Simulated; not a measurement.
# Which axis? Three views of H₂

H₂, tetragonal, space group P4/mmm (No. 123); a = 2.496 Å and c = 0.997 Å. This is the relaxed structure, by PBEsol.

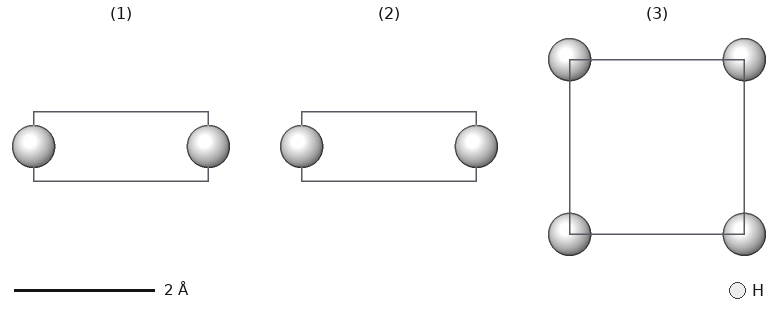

**Which panel looks down c?** Panel (3). Down c the outline of a tetragonal cell is a square, 2.50 Å on a side. The other two show rectangles of 2.50 by 1.00 Å.

Atoms that lie behind one another merge in such a view: the 4 balls drawn show at 2 places down a, 2 places down b and 4 places down c.

The structure is taken as given: this run doesn't tell whether it is the form that the compound takes at room conditions.

Run time: 6 s on 4 threads of Arm Neoverse V1, shared host (cell relaxation, PBEsol, H, 1 atom, k-mesh 10×10×24, cutoff 979.6 eV).
